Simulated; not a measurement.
# GdB₆: which moments are parallel?

GdB₆, cubic, space group Pm3̄m (No. 221). Collinear spins, PBE+U. Arrows show the moments; their direction in space is only a way to draw them. Other atoms are drawn small. Thin lines mark a cell that repeats in the calculation.

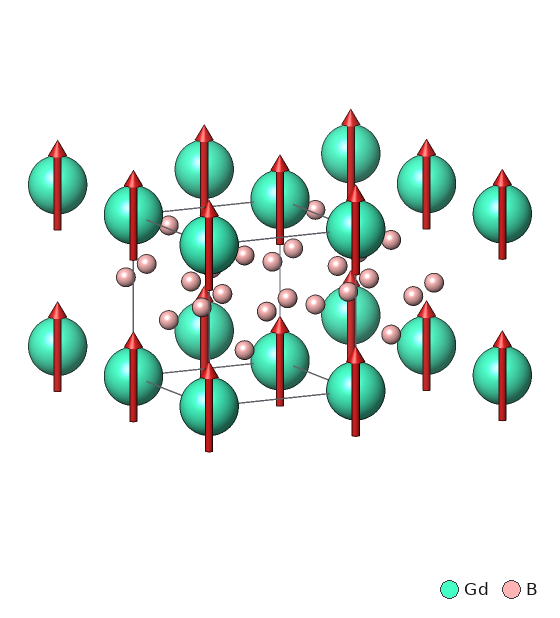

The Gd atoms carry 7.04 μB each, as the program attributes them to the atoms. The cell that ran holds one such atom, so the moments of all Gd atoms are parallel by construction. Whether this order is the lowest in energy takes runs of other orders to tell.

Run time: 5.4 s on 4 threads of Arm Neoverse V2, shared host (SCF, PBE+U, spin-polarised, GdB6, 7 atoms, k-mesh 10×10×10, cutoff 420 eV).
